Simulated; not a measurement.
# The false plateau in GW convergence: Bi2Te2PbS2 (R-3m), part 2 of 2

Aim: vary empty bands and screening cutoff apart and together in G0W0 on Bi2Te2PbS2 (R-3m).

G0W0 on PBE, plane waves, PAW; PAW set soft_1. Known limits of the many-body steps: not at the basis limit; model gap, bands may invert with spin-orbit coupling; no spin-orbit coupling.

So far. Step 7 (887 empty bands, screening to 150 eV): The G0W0 gap on the mesh is 0.632 eV.

## (8) 1576 empty bands, screening to 220 eV

input.yaml

```yaml
crystal:
  lattice:
    - [2.13505, 1.2326716922, 13.4709566667]
    - [-2.13505, 1.2326716922, 13.4709566667]
    - [0.0, -2.4653433845, 13.4709566667]
  atoms:
    - { symbol: Bi, position: [0.58139, 0.58139, 0.58139] }
    - { symbol: Bi, position: [0.41861, 0.41861, 0.41861] }
    - { symbol: Te, position: [0.87066, 0.87066, 0.87066] }
    - { symbol: Te, position: [0.12934, 0.12934, 0.12934] }
    - { symbol: Pb, position: [0.0, 0.0, 0.0] }
    - { symbol: S, position: [0.29134, 0.29134, 0.29134] }
    - { symbol: S, position: [0.70866, 0.70866, 0.70866] }
kpoints:
  mp_grid: { grid: [4, 4, 4] }
hamiltonian:
  xc: pbe
  pseudopotentials: { kind: paw, paw: { folder: soft_1 } }
scf:
  occupations: { method: fixed }
gw:
  n_empty_bands: 1576
  ecut_chi: 220
  qp_bands: [v2, c2]
  qp_kpoints: band_edges
  screening: { model: contour_deformation }
```

The run is started by

```console
dft run input.yaml --threads 2 --pin off --max-ram 92160MiB --backend cuda --events-out ev --progress --plain --runs-dir out --devices 1 --max-vram 13GiB
```

Numbers of over 12 decimals in the logs are rounded to 6 here.

The program printed:

```text
GPUs: using 1 of 1 available (devices: 1).
[...]
GPU FFT provider: cuFFT
GPU libraries: cuBLAS 13.8.2, cuFFT 12.4.0, cuSOLVER 12.3.4
Crystal: 7 atoms, lattice volume = 212.718 Å³
Basis set: ecut = 420 eV, 4143 PW (Γ)
Bands: 53, of which v1, the nominal top of the filled ones, is band 44 counted from 1 (43 counted from 0)
Symmetry: 12 space group operations
[...]
k-points: 13 of 64
[...]
1    46     10.0520    -9.7046    -3.4890   -13.0426  0.7655     9.9007     9.9010  root
[...]
12    43      7.5963   -15.7764     1.1037   -14.1182  0.7520     6.9933     7.0418  root
    12    44      8.4047   -15.1506    -0.1684   -14.8101  0.7708     7.8672     7.8957  root
    12    45      8.7439    -9.4859    -2.8684   -12.1491  0.7938     8.5375     8.5388  root
    12    46      9.7889    -9.5467    -3.4096   -12.8394  0.7756     9.6716     9.6719  root
[key lines of the parts left out:]
SCF converged after 9 iterations
Free energy (F): -52474.077830 eV
Fermi energy:    8.404687 eV
```

It took 4.3 min on 1 × NVIDIA H100 80GB HBM3 (shared by 6 runs) with 2 threads of AMD EPYC 7R13 (Zen 3), shared host; peak memory 8 GiB.

The G0W0 gap on the mesh is 0.643 eV.

## (9) 483 empty bands, screening to 300 eV

input.yaml, as its differences from that of step 8:

```diff
@@ -21,4 +21,4 @@
 gw:
-  n_empty_bands: 1576
-  ecut_chi: 220
+  n_empty_bands: 483
+  ecut_chi: 300
   qp_bands: [v2, c2]
```

The program printed:

```text
GPUs: using 1 of 1 available (devices: 1).
[...]
GPU FFT provider: cuFFT
GPU libraries: cuBLAS 13.8.2, cuFFT 12.4.0, cuSOLVER 12.3.4
Crystal: 7 atoms, lattice volume = 212.718 Å³
Basis set: ecut = 420 eV, 4143 PW (Γ)
Bands: 53, of which v1, the nominal top of the filled ones, is band 44 counted from 1 (43 counted from 0)
Symmetry: 12 space group operations
[...]
k-points: 13 of 64
[...]
11    46     10.1901    -9.4808    -3.3647   -12.9168  0.7806    10.2612    10.2614  root
    12    43      7.5963   -15.7764     1.2323   -14.1182  0.7523     7.1774     7.1704  root
    12    44      8.4047   -15.1506    -0.0305   -14.8101  0.7712     8.1042     8.0337  root ?
    12    45      8.7439    -9.4859    -2.7021   -12.1491  0.7940     8.7050     8.7051  root
    12    46      9.7889    -9.5467    -3.2383   -12.8394  0.7760     9.8432     9.8433  root
[key lines of the parts left out:]
SCF converged after 9 iterations
Free energy (F): -52474.077830 eV
Fermi energy:    8.404687 eV
```

Elapsed: 2.5 min, on 1 × NVIDIA H100 80GB HBM3 (shared by 6 runs) with 2 threads; peak memory 14 GiB; 4.3 min of CPU time.

The G0W0 gap on the mesh is 0.671 eV.

## (10) The grid

Start PBE, 4×4×4 mesh. Times are wall times on 1 × NVIDIA H100 80GB HBM3 (shared by 6 runs) with 2 threads of AMD EPYC 7R13 (Zen 3), shared host, good to a factor of about two.

| cutoff (eV) | plane waves at q = 0 | bands summed | gap (eV) | Σc valence (eV) | Σc conduction (eV) | time |
| --- | --- | --- | --- | --- | --- | --- |
| 50 | 189 | 214 | 0.530 | 0.51 | -2.30 | 31 s |
| 50 | 189 | 931 | 0.470 | 0.26 | -2.62 | 3.3 min |
| 100 | 483 | 527 | 0.579 | 0.08 | -2.68 | 80 s |
| 100 | 483 | 2553 | 0.631 | -0.08 | -2.79 | 8.5 min |
| 150 | 897 | 214 | 0.540 | 0.42 | -2.39 | 64 s |
| 150 | 897 | 931 | 0.632 | -0.09 | -2.80 | 2 min |
| 220 | 1569 | 1620 | 0.643 | -0.17 | -2.87 | 4.3 min |
| 300 | 2487 | 527 | 0.671 | -0.03 | -2.70 | 2.5 min |

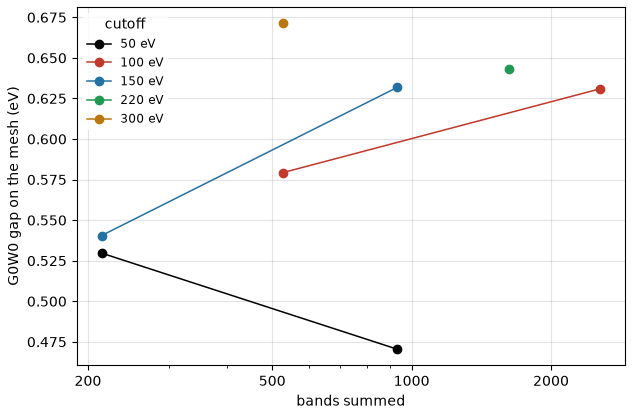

The gap against bands, one line for each screening cutoff.

## (11) Results

```yaml
214_bands_50_ev: 0.530 eV
931_bands_50_ev: 0.470 eV
527_bands_100_ev: 0.579 eV
2553_bands_100_ev: 0.631 eV
214_bands_150_ev: 0.540 eV
931_bands_150_ev: 0.632 eV
1620_bands_220_ev: 0.643 eV
527_bands_300_ev: 0.671 eV
estimated_limit_along_the_diagonal: 0.66 eV
mesh_and_start: 4×4×4, PBE
```

**Reading.** At 50 eV, going from 214 to 931 bands moves the gap by −0.06 eV. At 100 eV, going from 527 to 2553 bands moves the gap by +0.05 eV. At 150 eV, going from 214 to 931 bands moves the gap by +0.09 eV. At 214 bands, raising the cutoff from 50 to 150 eV moves it by +0.01 eV. At 931 bands, raising the cutoff from 50 to 150 eV moves it by +0.16 eV. At 527 bands, raising the cutoff from 100 to 300 eV moves it by +0.09 eV. Along the diagonal, where both rise together, the two highest rungs point to 0.66 eV. Gaps are over the mesh's points; an edge off the mesh would be missed. A low cutoff hides what high bands add, so a band series at one cutoff can look settled before the gap is. Where an edge is built on 6p states of lead, bismuth or thallium, scalar-relativistic gaps usually stand too wide, by a few tenths to over one eV. With atoms this heavy and so narrow a gap, spin-orbit coupling can invert the bands. These scalar-relativistic gaps are then model values, not to be set against experiment, and a spin-orbit change taken from DFT can't simply be added. The program marks a band-edge row as in doubt, so the gap is less sure than its digits.

[Paths, hosts, dates, memory and timing lines, banners, echoed tables and standing remarks are left out of the program output.]

[Logs are printed without paths, hosts, clocks, repeated set-up lines and the standing remarks that a program may print on its own settings, such as how far it seeks lower states.]

[Runs of the session that timed out or met a known fault of the program may be left out.]

[Cells called generated may have been cut or substituted from an entry of the Crystallography Open Database or the Materials Project.]

[Hosts, paths, dates, database ids (printed as entryN), source tags and the programs' standing remarks are cut or masked in the printed files.]
